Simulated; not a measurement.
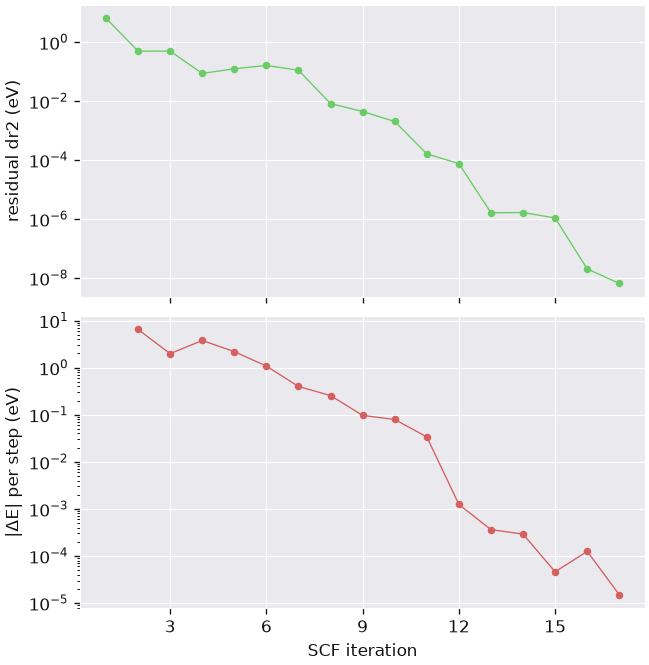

The plot shows the SCF iterations of a calculation: density residual dr2, step-to-step change of the Harris–Foulkes energy.

EuZn$_{2}$Sb$_{2}$ (5 atoms in the cell), run with an electronic-structure code.

```
crystal:
  lattice:
    - [4.507754069873, 2.886751410011e-11, 0.0]
    - [-2.253877034962, 3.903829538509, 0.0]
    - [0.0, 0.0, 7.5003382291]
  atoms:
    - { symbol: Eu, position: [0.0, 0.0, 0.0], spin: 7.0, spin_axis: [0, 0, 1] }
    - { symbol: Sb, position: [0.6666666666667, 0.3333333333333, 0.7336884604] }
    - { symbol: Sb, position: [0.3333333333333, 0.6666666666667, 0.2663115396] }
    - { symbol: Zn, position: [0.6666666666667, 0.3333333333333, 0.3627695188] }
    - { symbol: Zn, position: [0.3333333333333, 0.6666666666667, 0.6372304812] }
basis:
  ecutwfc: 500
  ecutrho_ratio: 4
kpoints:
  mp_grid: { grid: [8, 8, 4] }
hamiltonian:
  xc: r2scan
  pseudopotentials: { kind: paw_fr }
scf:
  occupations: { method: gaussian, width: 0.05 }
  lower_state_search: light
  mixing: { preconditioner: ldos }
output:
  forces: true
  stress: true
magnetization:
  noncollinear: true
  spin_orbit: true
```

Launched with:
```bash
dft run input.yaml --threads 4 --pin off --max-ram 7168MiB --backend cpu --events-out ev --progress --plain --runs-dir out
```

### Was self-consistency reached?

It was still iterating, at step 17, when the time limit ended it. The residual is still falling at the last step (down to 6 × 10⁻⁹). The program keeps the magnetisation out of the quasi-Newton mixer until iteration 8 and then restarts the mixer with it.

Timing: the run behind this (5 atoms in its input) was stopped at its time limit after 1.9 min of wall time on 4 threads of Arm Neoverse V2, with a peak memory of 2.4 GiB. The host was shared with other jobs. The program was a development build.
